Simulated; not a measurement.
# Heat capacity of Ag from its phonons

Silver (Ag), cubic, space group Fm3̄m (No. 225); a = 4.147 Å. The phonons behind the curve were computed with PBE by density-functional perturbation theory on 4 × 4 × 4 wavevectors (a plane-wave cutoff of 420 eV and 24 × 24 × 24 k-points), at the computed lattice constants.

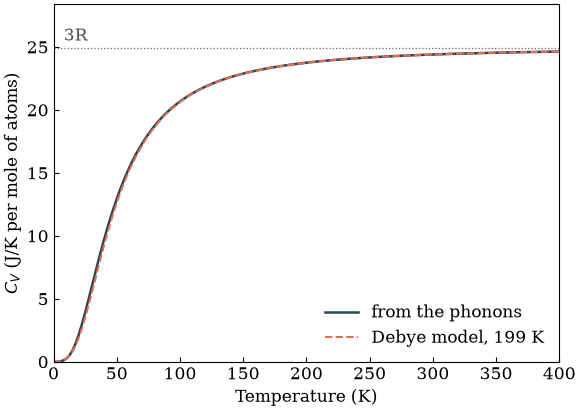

At 300 K the heat capacity is 24.4 J/K per mole of atoms, 98 % of the classical 3R = 24.9. It passes half of the classical value at 48 K. The highest phonon frequency is 159 cm⁻¹, which corresponds to 228 K: far below that temperature the stiffest modes are hardly excited. The dashed line is a Debye model with 199 K, taken from the second moment of the spectrum. It departs most near 32 K, where it is 0.5 J/K lower than the sum over the computed modes. All of this is harmonic, at constant volume.

The run (DFPT phonons, PBE, Ag, 1 atom, k-mesh 24×24×24, cutoff 420 eV, q-mesh 4×4×4) took 5.7 min on 4 threads of AMD EPYC 7R43 (Zen 3), shared host.
